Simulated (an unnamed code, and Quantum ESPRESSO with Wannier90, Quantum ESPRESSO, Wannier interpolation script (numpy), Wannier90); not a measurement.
**Do two codes agree on the Hall response of Ni?**

Aim: run one cell of Ni through two programs and see how far the Hall conductivities agree.

Main program and level: unnamed code, and Quantum ESPRESSO with Wannier90; PBEsol, plane waves, spinors with spin–orbit coupling; Wannier interpolation.

**What experiment says.** Anomalous Hall conductivity: -646 S/cm (counted along the magnetisation); bulk nickel, as quoted in X. Wang, D. Vanderbilt, J. R. Yates and I. Souza, arXiv:0708.0858 (2007), Table II.

This is a report of a sequence of runs, with most program output left out.

### 1. Set-up

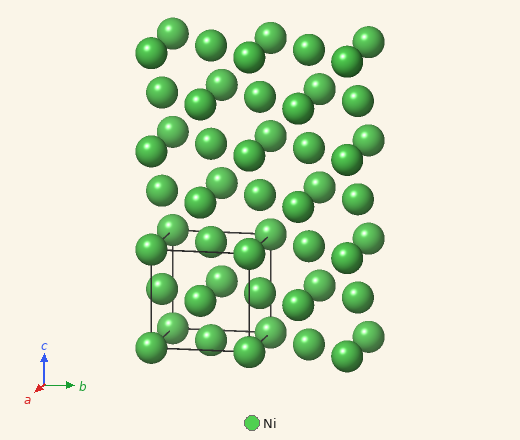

Start, viewed slightly off an axis; nickel green. 1×2×3 cells are drawn. This picture shows the conventional cell, with its axes. Some periodic images of atoms are drawn too.

As a file:

```cif
data_structure
_symmetry_space_group_name_H-M 'Fm-3m'
_symmetry_Int_Tables_number 225
_cell_length_a 3.5239
_cell_length_b 3.5239
_cell_length_c 3.5239
_cell_angle_alpha 90.000
_cell_angle_beta 90.000
_cell_angle_gamma 90.000
_cell_volume 43.76
loop_
_atom_site_label
_atom_site_type_symbol
_atom_site_symmetry_multiplicity
_atom_site_Wyckoff_symbol
_atom_site_fract_x
_atom_site_fract_y
_atom_site_fract_z
_atom_site_occupancy
Ni1 Ni 4 a 0.00000 0.00000 0.00000 1
```

The cell is taken from the Crystallography Open Database. 

### 2. SCF on spinors, the unnamed code

Anomalous and spin Hall currents need spin–orbit coupling here, so the states are spinors from the start. The run fixes the density and the energy scale for the windows of the Wannier step. With the coupling on, the direction of the moments lowers the symmetry and decides which components may be finite. A path through the zone is solved too, as a test for the model.

Starting order: parallel moments, majority spin along (0.00, 0.00, 1.00).

File input.yaml:

```yaml
crystal:
  lattice:
    - [0.0, 1.761935, 1.761935]
    - [1.761935, 0.0, 1.761935]
    - [1.761935, 1.761935, 0.0]
  atoms:
    - { symbol: Ni, position: [0.0, 0.0, 0.0], spin: 0.8, spin_axis: [0.0, 0.0, 1.0] }
kpoints:
  mp_grid: { grid: [10, 10, 10] }
  band_path:
    path:
      - [0.0, 0.0, 0.0]
      - [0.5, 0.0, 0.5]
      - [0.625, 0.25, 0.625]
      - [0.375, 0.375, 0.75]
      - [0.0, 0.0, 0.0]
      - [0.5, 0.5, 0.5]
    npoints: 15
scf:
  occupations: { method: fermi_dirac, width: 0.05 }
  n_extra_bands: 10
  max_iter: 120
hamiltonian:
  xc: pbesol
  pseudopotentials: { kind: nc_fr }
magnetization:
  noncollinear: true
  spin_orbit: true
basis:
  ecutwfc: 1070.0
output:
  write_bands: true
  eigenvalues: true
checkpoint:
  write: ck
```

Launch:

```sh
dft run input.yaml --threads 4 --pin off --max-ram 8192MiB --backend cpu --events-out ev --progress --plain --runs-dir out
```

Wall time 19 s (4 threads of Arm Neoverse N1, shared host); peak memory 0.45 GiB.

Read from the output:

- Fermi energy: 18.31 eV
- magnetization: 0.7227 μB

The run ends ferromagnetic, in the typed pattern.

The cutoff lies under the one recommended for these potentials, to save time; total energies need not be converged at it.

### 3. Wannier functions

Hall sums need up to millions of k-points, far too many to solve directly. Wannier functions carry the Hamiltonian from a coarse mesh to any point. States in the frozen window are kept exactly on the mesh, and the wide outer window gives the s and p orbitals states to project on.

Trial orbitals: Ni 4s, Ni 4p and Ni 3d (18 spinor functions). The windows are counted from the Fermi energy of the run before: outer to 48.0 eV above it, frozen to 3.0 eV.

input.yaml, the sections that differ from step 2:

```yaml
kpoints:
  mp_grid: { grid: [10, 10, 10] }
checkpoint:
  read: ck
  post_process_only: true
output:
  wannier:
    kmesh: [7, 7, 7]
    projections:
      - { species: Ni, l: s, shell: 4 }
      - { species: Ni, l: p, shell: 4 }
      - { species: Ni, l: d, shell: 3 }
    seedname: w
    disentanglement:
      window: [9.01, 66.31]
      frozen_window: [9.01, 21.31]
      conv_tol: 1.0e-07
      mix: 1.0
    minimise: true
    conv_tol: 1.0e-05
    max_iter: 1500
    write_tb: true
    ahc: { kmesh: [21, 21, 21], sigma_tolerance_s_per_cm: 25.0 }
# crystal, scf, hamiltonian, magnetization, basis: as in step 2
```

Elapsed: 93 s, on 4 threads; peak memory 1 GiB; 5.7 min of CPU time.

Read from the output:

* gauge-invariant spread: 9.508 Å²
* total spread: 12.20 Å²
* line searches of the spread: 49
* subspace iterations: 41
* mean miss of frozen states between mesh points: 0.007099 eV

### 4. Interpolation on dense meshes

The Berry curvature peaks sharply where spin–orbit coupling splits states near the Fermi energy, so the sum is repeated on finer meshes, and a temperature smooths the occupation step.

A script picks the subspace from the projections, lowers the spread by a short descent, and takes spin and orbital operators from the orthonormalised projections. Pairs of states closer than 0.02 eV are damped in the spin and orbital sums (the key broadening serves the optics alone). Meshes are rounded to multiples of the Wannier mesh, and the results are averaged over the point group, which imposes its zeros and equalities. The tops of the windows are set anew from the energies on the Wannier mesh. The key l_leaves_out drops the listed p shells from the orbital operator. Vectors are given as (σ_yz, σ_zx, σ_xy). The axis is that of the majority spin, which the programs print as a positive magnetization (up less down electrons); the magnetic moment of electrons points against their spin, so papers that count along it give the other sign.

File berry.in:

```
seed = w
model = projections
fermi_energy = 18.31133
temperature = 300
threads = 4
electrons = 10
moments = 0.000 0.000 0.735
meshes = 49 49 49  105 105 105  154 154 154
reduce_mesh = true
outer_window = 9.01 59.72
frozen_window = 9.01 21.31
subspace_iterations = 15
spread_steps = 150
start = atomic
l_leaves_out = 2  # p shells of the metals
broadening = 0.2
plane = -0.0 -0.5 -0.5  0 1 0  0 0 1
plane_points = 61
node_window = 0.2
node_mesh = 14
tight_binding_limit = true
bands_file = bands.tsv
path = 0 0 0  0.5 0 0.5  0.625 0.25 0.625  0.375 0.375 0.75  0 0 0  0.5 0.5 0.5
check_window = 1.5
```

Launch:

```sh
python berry.py berry.in
```

Elapsed: 3.6 min, on 4 threads; peak memory 0.49 GiB; 13 min of CPU time.

The model follows the run's bands within 1.5 eV of the Fermi energy to 13 meV r.m.s. and 101 meV at worst, inside the 50 and 400 meV that were set as limits.

On the meshes from coarse to fine the Hall conductivity along the spin axis at 300 K reads 2245, 2352 and 2306 S/cm. The last step changes it by about 2 %, so at the Fermi energy the sum has settled for this model.

On the meshes from coarse to fine the spin Hall component z:xy at 300 K reads 1305, 1319 and 1317 (hbar/e) S/cm. The last step changes it by under 1 %, so at the Fermi energy the sum has settled for this model.

T = 300 K, mesh [154, 154, 154]. Anomalous Hall conductivity, xy against shift of the Fermi energy, zero at the neutral filling:

```csv
shift of the Fermi energy (eV),"anomalous Hall conductivity, xy (S/cm)"
-1.50,-1326
-1.25,-574
-1.00,-1573
-0.75,-2786
-0.50,-616
-0.25,120
0.00,2306
0.25,1096
0.50,283
0.75,152
1.00,96.8
1.25,67.2
1.50,49.3
```

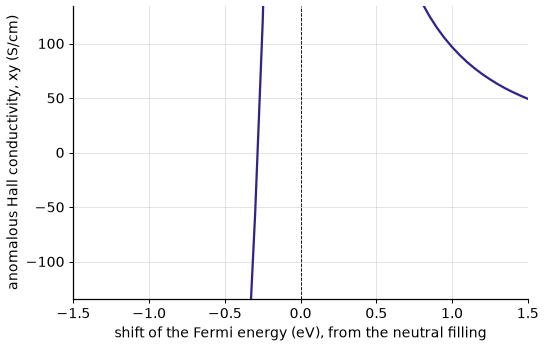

Anomalous Hall conductivity, xy, plotted against shift of the Fermi energy. Below 1 eV the curve runs off the scale.

T = 300 K, mesh [154, 154, 154]. Spin Hall conductivity, z:xy against shift of the Fermi energy, zero at the neutral filling:

```csv
shift of the Fermi energy (eV),"spin Hall conductivity, z:xy ((hbar/e) S/cm)"
-1.4,-601
-1.2,-243
-1.0,87.3
-0.8,1252
-0.6,346
-0.4,264
-0.2,487
0.0,1317
0.2,912
0.4,346
0.6,204
0.8,151
1.0,118
1.2,96.3
1.4,80.4
```

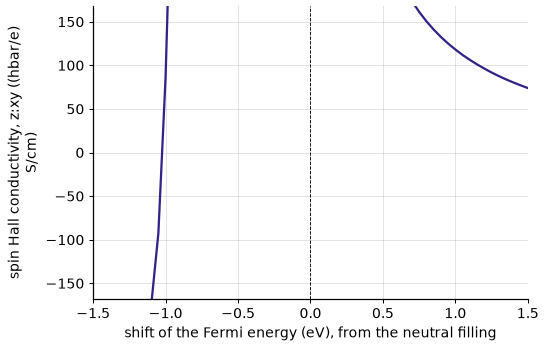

Spin Hall conductivity, z:xy against shift of the Fermi energy. Below 1 eV the curve runs off the scale.

### 5. The state with spin–orbit coupling, Quantum ESPRESSO

The second program starts from the same cell and the same pattern of moments (typed as fractions of the valence charge, somewhat larger).

Starting order: parallel moments, majority spin along (0.00, 0.00, 1.00).

File scf.in:

```
&control
  calculation = 'scf', prefix = 'w', outdir = './tmp', pseudo_dir = './pseudo'
/
&system
  ibrav = 0, nat = 1, ntyp = 1
  ecutwfc = 83
  occupations = 'smearing', smearing = 'fd', degauss = 0.003675
  nbnd = 29
  noncolin = .true., lspinorb = .true.
  starting_magnetization(1) = 0.067, angle1(1) = 0.0000, angle2(1) = 0.0000
/
&electrons
  conv_thr = 1e-09, mixing_beta = 0.4, mixing_mode = 'plain', electron_maxstep = 100
/
CELL_PARAMETERS angstrom
 0.00000000 1.76193500 1.76193500
 1.76193500 0.00000000 1.76193500
 1.76193500 1.76193500 0.00000000
ATOMIC_SPECIES
 Ni 1.0 Ni.upf
ATOMIC_POSITIONS crystal
 Ni 0.00000000 0.00000000 0.00000000
K_POINTS automatic
 10 10 10 0 0 0
```

Launch:

```sh
OMP_NUM_THREADS=1 mpirun -n 4 pw.x -nk 4 -in scf.in > scf.out
```

This step gave:

```yaml
fermi_energy: 18.31 eV
magnetization: 0, 0, 0.72 μB
absolute_magnetization: 0.81 μB
```

The run ends ferromagnetic, in the typed pattern.

### 6. Non-self-consistent run

This interface needs every point of a uniform mesh, without symmetry, and many empty states for the outer window.

File nscf.in:

```
&control
  calculation = 'nscf', prefix = 'w', outdir = './tmp', pseudo_dir = './pseudo', verbosity = 'low'
/
&system
  ibrav = 0, nat = 1, ntyp = 1
  ecutwfc = 83
  occupations = 'smearing', smearing = 'fd', degauss = 0.003675
  nbnd = 46
  noncolin = .true., lspinorb = .true.
  starting_magnetization(1) = 0.067, angle1(1) = 0.0000, angle2(1) = 0.0000
  nosym = .true., noinv = .true.
/
&electrons
  conv_thr = 1e-09, mixing_beta = 0.4, mixing_mode = 'plain', electron_maxstep = 100, diago_full_acc = .true.
/
CELL_PARAMETERS angstrom
 0.00000000 1.76193500 1.76193500
 1.76193500 0.00000000 1.76193500
 1.76193500 1.76193500 0.00000000
ATOMIC_SPECIES
 Ni 1.0 Ni.upf
ATOMIC_POSITIONS crystal
 Ni 0.00000000 0.00000000 0.00000000
K_POINTS crystal
343
 0.0000000000 0.0000000000 0.0000000000 0.00291545
 0.0000000000 0.0000000000 0.1428571429 0.00291545
 0.0000000000 0.0000000000 0.2857142857 0.00291545
 ... (the rest of the uniform mesh)
```

Launch:

```sh
OMP_NUM_THREADS=1 mpirun -n 4 pw.x -nk 4 -in nscf.in > nscf.out
```

### 7. The interface to Wannier90

Overlaps between neighbouring points give spreads and the position operator; the spin matrices serve the spin current.

File pw2wan.in:

```
&inputpp
  outdir = './tmp', prefix = 'w', seedname = 'w'
  write_mmn = .true., write_amn = .true., write_spn = .true., spn_formatted = .true., write_uHu = .true.
/
```

Launch:

```sh
OMP_NUM_THREADS=1 mpirun -n 4 pw2wannier90.x -in pw2wan.in > pw2wannier90.out
```

### 8. Subspace and localisation

Wannier90 first disentangles the subspace, then fixes the gauge.

File w.win:

```
num_wann = 18
num_bands = 38
exclude_bands = 1-8
dis_win_max = 59.66
dis_froz_max = 21.31
dis_num_iter = 200
dis_conv_tol = 1e-7
dis_mix_ratio = 0.8
num_iter = 200
conv_tol = 1e-6
conv_window = 4
num_print_cycles = 50
guiding_centres = true
spinors = true
spn_formatted = true
write_u_matrices = true
begin projections
f=0.000000,0.000000,0.000000:s;p;d
end projections
begin unit_cell_cart
ang
 0.00000000 1.76193500 1.76193500
 1.76193500 0.00000000 1.76193500
 1.76193500 1.76193500 0.00000000
end unit_cell_cart
begin atoms_frac
Ni 0.00000000 0.00000000 0.00000000
end atoms_frac
mp_grid = 7 7 7
begin kpoints
 0.0000000000 0.0000000000 0.0000000000
 0.0000000000 0.0000000000 0.1428571429
 0.0000000000 0.0000000000 0.2857142857
 ... (the rest of the uniform mesh)
end kpoints
```

Launch:

```sh
OMP_NUM_THREADS=1 mpirun -n 4 wannier90.x w > wannier90.out
```

Read from the output:

```
gauge-invariant spread : 10.50 Å²
diagonal spread        : 3.51e-5 Å²
off-diagonal spread    : 6.644 Å²
total spread           : 17.14 Å²
```

Interpolated by postw90 (geninterp) along a path through the zone, the model misses the run's bands near the Fermi energy by 14 meV r.m.s. (96 meV at most).

### 9. Berry-phase sums

The same sums are made on Wannier90's model.

A script takes Wannier90's subspace and gauge as they are, with no iterations of its own, and reads the exact spin matrices. Pairs of states closer than 0.02 eV are damped in the spin and orbital sums (the key broadening serves the optics alone). Meshes are rounded to multiples of the Wannier mesh, and the results are averaged over the point group, which imposes its zeros and equalities. Vectors are given as (σ_yz, σ_zx, σ_xy). The axis is that of the majority spin, which the programs print as a positive magnetization (up less down electrons); the magnetic moment of electrons points against their spin, so papers that count along it give the other sign.

File berry.in:

```
seed = w
model = wannier90
reduce_mesh = true
fermi_energy = 18.31163
temperature = 300
threads = 4
electrons = 10
moments = -0.000 0.000 0.759
meshes = 49 49 49  105 105 105  154 154 154
outer_window = 8.96 59.66
frozen_window = 8.96 21.31
broadening = 0.1
plane = -0.0 -0.5 -0.5  0 1 0  0 0 1
plane_points = 61
node_window = 0.2
node_mesh = 14
```

Launch:

```sh
python berry.py berry.in
```

Run time: 3.1 min. Hardware: 4 threads; peak memory 0.39 GiB; 11 min of CPU time.

The model follows the run's bands within 1.5 eV of the Fermi energy to 14 meV r.m.s. and 96 meV at worst, inside the 50 and 400 meV that were set as limits.

On the meshes from coarse to fine the Hall conductivity along the spin axis at 300 K reads 2251, 2493 and 2301 S/cm. The last step changes it by about 8 %.

On the meshes from coarse to fine the spin Hall component z:xy at 300 K reads 1308, 1322 and 1316 (hbar/e) S/cm. The last step changes it by under 1 %, so at the Fermi energy the sum has settled for this model.

### 10. The two chains compared

Potentials: norm-conserving in the unnamed code, norm-conserving in Quantum ESPRESSO (the same PseudoDojo files). Cutoffs 1070 and 1129.3 eV, self-consistent meshes 10×10×10 and 10×10×10, smearing 0.05 and 0.05 eV.

```csv
quantity,unnamed code,Quantum ESPRESSO
Hall conductivity along the spin axis (S/cm),2306,2301
spin Hall conductivity ((hbar/e) S/cm),1317,1316
"miss along the path near the Fermi energy, r.m.s. (eV)",0.01299,0.0137
```

The runs together. Anomalous Hall conductivity against shift of the Fermi energy, zero at the neutral filling:

| shift of the Fermi energy (eV) | unnamed code (S/cm) | Quantum ESPRESSO (S/cm) |
| --- | --- | --- |
| -1.4 | -625 | -670 |
| -1.2 | -698 | -682 |
| -1.0 | -1573 | -1568 |
| -0.8 | -2762 | -2739 |
| -0.6 | -1401 | -1410 |
| -0.4 | -331 | -332 |
| -0.2 | 361 | 323 |
| 0.0 | 2306 | 2301 |
| 0.2 | 1332 | 1326 |
| 0.4 | 450 | 446 |
| 0.6 | 214 | 213 |
| 0.8 | 138 | 137 |
| 1.0 | 96.8 | 96.6 |
| 1.2 | 71.9 | 71.7 |
| 1.4 | 55.5 | 55.4 |

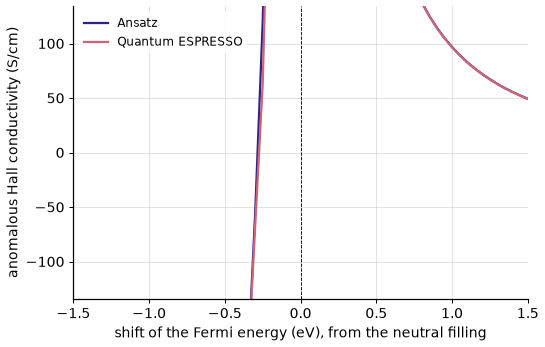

Anomalous Hall conductivity against shift of the Fermi energy. Below 1 eV the curve runs off the scale.

### 11. By hand

The volume an atom is 10.94 Å³, and its cube root, d = 2.22 Å, serves as a length scale. One conductance quantum over that length gives (e²/h)/d = 3.874×10⁻⁵ S / 2.22×10⁻⁸ cm = 1745 S/cm. The computed 2301 S/cm is 1.32 of that. For a sample with a resistivity of 50 μΩ cm (σ = 2×10⁴ S/cm, a value assumed for the example) the Hall angle would be 2301/20000 = 12 %.

### 12. Summary of results

| Quantity | Value |
| --- | --- |
| Hall conductivity along the spin axis, the unnamed code | 2306 S/cm |
| Hall conductivity along the spin axis, Quantum ESPRESSO | 2301 S/cm |
| spin Hall conductivity, the unnamed code | 1317 (hbar/e) S/cm |
| spin Hall conductivity, Quantum ESPRESSO | 1316 (hbar/e) S/cm |

What this shows: The Hall conductivities, 2306 and 2301, differ by 0.22 % of the larger, which lies inside the last mesh step of the sums (192), so no difference between the programs is shown. The spin Hall conductivities, 1317 and 1316, differ by 0.076 % of the larger. A shift of the Fermi energy by ±0.1 eV moves the largest component of the unnamed-code model between 1197 and 2306 S/cm, so doping, disorder or another functional can change it much. Leaving out the off-diagonal position elements (the tight-binding limit) moves the Hall vector by 0.017 %. Over the scan the two curves (xy) lie furthest apart at a shift of -0.25 eV (120 against 63.1), which is 2.0 % of the larger curve's peak. Both models are summed by one script on like meshes, so this tests the states and the Wannier functions, not the sum. The spin operators differ too: projected for the unnamed code, exact for Quantum ESPRESSO. postw90, at 0 K, on coarse meshes and at the typed Fermi energy, gives a Hall vector of (-1, -1, 768) S/cm on 35×35×35 and a spin Hall component z:xy of 1098 on 42×42×42; sums at 0 K on such meshes scatter widely, and this one lies far from the dense value. The self-consistent runs give net moments of 0.72 and 0.72 μB a cell. In the results only the spin Hall component with the spin along the moments is given; where spin–orbit splittings are small, it also hangs on the damping of close pairs (0.02 eV here). Only the intrinsic part is computed; wherever there are carriers, scattering adds side-jump and skew parts of either sign. The typed magnetic state was kept.

Computed beside measured (counted along the magnetisation):

```csv
run,computed (S/cm),measured,ratio
unnamed code,-2306,-646,3.57
Quantum ESPRESSO,-2301,-646,3.56
```

Verdict: The last run gives 3.56 of the measured value, a clear miss. The cited paper computes -2203 S/cm itself, close to the value here, so the miss is not peculiar to this run. The direction of the moments in the measurement isn't matched here. Measured values hold side-jump and skew-scattering parts, disorder and temperature, and differ between samples; the intrinsic part is sensitive to where the functional puts states near the Fermi energy.

[Logs and program files are shortened in this print: banners, set-up blocks, solver, clock and traceback lines can be left out without a mark of their own.]

[Logs are printed without paths, hosts, clocks, repeated set-up lines and the standing remarks that a program may print on its own settings, such as how far it seeks lower states.]

[Hosts, paths, dates, database ids (printed as entryN), source tags and the programs' standing remarks are cut or masked in the printed files.]

[Where a cell is said to come from a database of computed structures, the database is the Materials Project.]

[Lattice constants of own cells that a recipe calls measured were typed without a cited source.]

[This study's Quantum ESPRESSO runs used version 7.5.]
